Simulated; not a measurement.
Input structure:

```
P Ga
1.0
     4.07369    0.00000    0.00000
    -2.03685    3.52792    0.00000
     0.00000    0.00000    9.37045
P Ga
3 3
Direct
  0.66667 0.33333 0.83573
  0.33333 0.66667 0.16906
  0.00000 0.00000 0.50240
  0.66667 0.33333 0.58093
  0.33333 0.66667 0.91426
  0.00000 0.00000 0.24760
```

> Interpret the file: composition, symmetry and coordination.

Formula: GaP. The symmetry is that of R3m (No. 160), on a rhombohedral (trigonal R) lattice. The cell has 6 atoms, namely 3 Ga, 3 P. About every P there are four Ga in a tetrahedral arrangement at 2.39 to 2.46 Å. Ga sits among four P in a tetrahedral arrangement at 2.39 to 2.46 Å. The bonds build a three-dimensional framework.

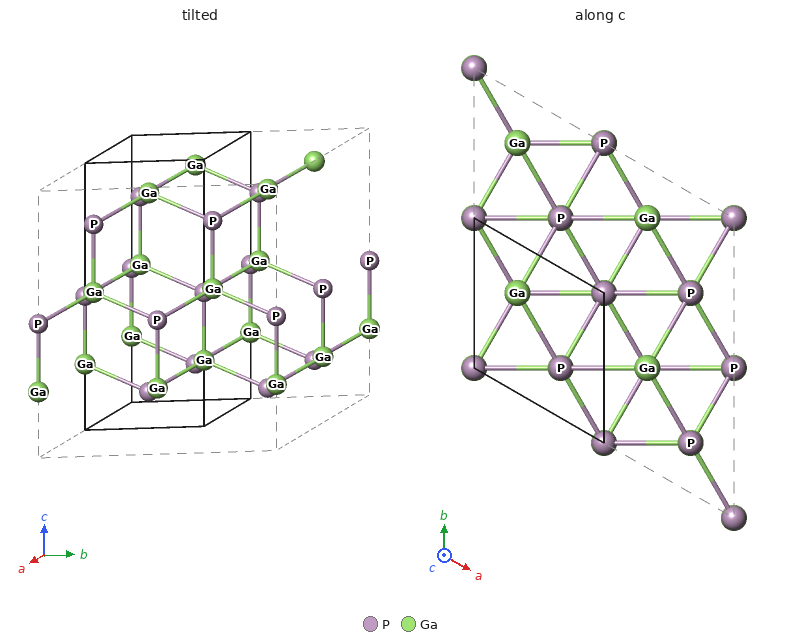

This ball-and-stick model is shown slightly off an axis and along the c axis. The conventional unit cell (solid box) is repeated to 2×2×1 cells.

The model was built from a measured structure from the Crystallography Open Database. The cell was then strained or its atoms displaced on purpose. It went into a calculation with the program.

At this level of theory the run's own cell isn't at rest (stretched, at -5 GPa), so its distances can differ from those at equilibrium, the more so the softer the solid.

Timing: the PBE single point behind this (2 atoms in its input) took 23 s of wall time on one thread of virtual AMD Turin (Zen 5), with a peak memory of 0.49 GiB. The command was `dft run input.yaml --threads 1 --pin off --max-ram 2560MiB --backend cpu --events-out ev --progress --plain --runs-dir out`. The host was shared with other jobs. The program was a development build.
